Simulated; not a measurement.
# Zone-centre vibrations of SiS₂

SiS₂, orthorhombic, space group Ibam (No. 72), with a = 5.730 Å, b = 8.664 Å and c = 5.502 Å. Zone-centre modes computed with LDA by linear response. Each line is drawn with a width of 6 cm⁻¹, chosen for the plot; the lines are those of transverse modes, and the longitudinal ones of polar modes lie higher.

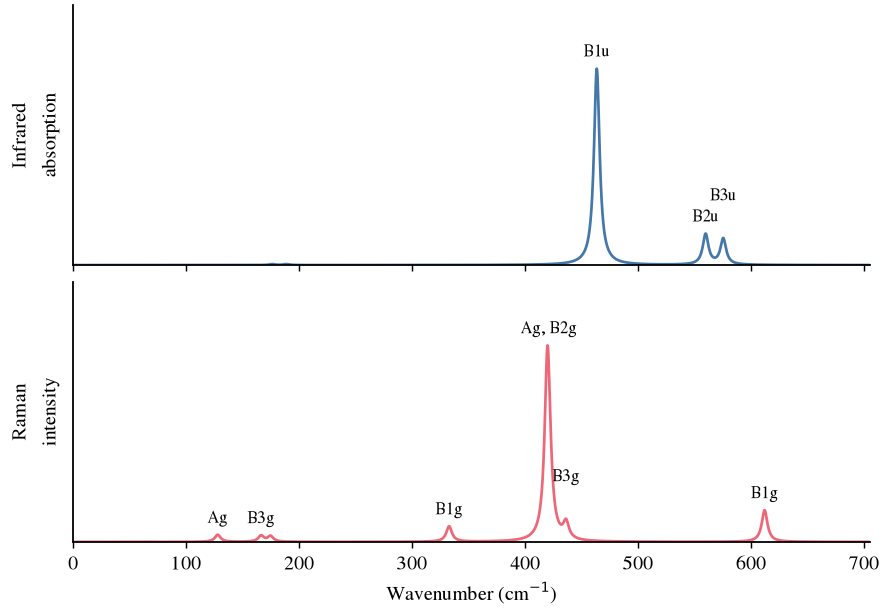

Of the 18 modes at the zone centre three are acoustic. The other 15 lie at 15 frequencies. The strongest infrared line is the B1u one at 463.9 cm⁻¹. In the Raman spectrum the Ag mode at 420.3 cm⁻¹ stands out. No mode appears in both spectra, as must be in a crystal with inversion symmetry. The modes at 70 and 355 cm⁻¹ have next to no strength in either spectrum.

Run time: 11 min on 16 threads of Arm Neoverse N1, shared host (DFPT phonons and Raman tensors, LDA, SiS2, 6 atoms, k-mesh 8×8×8, cutoff 734.7 eV).
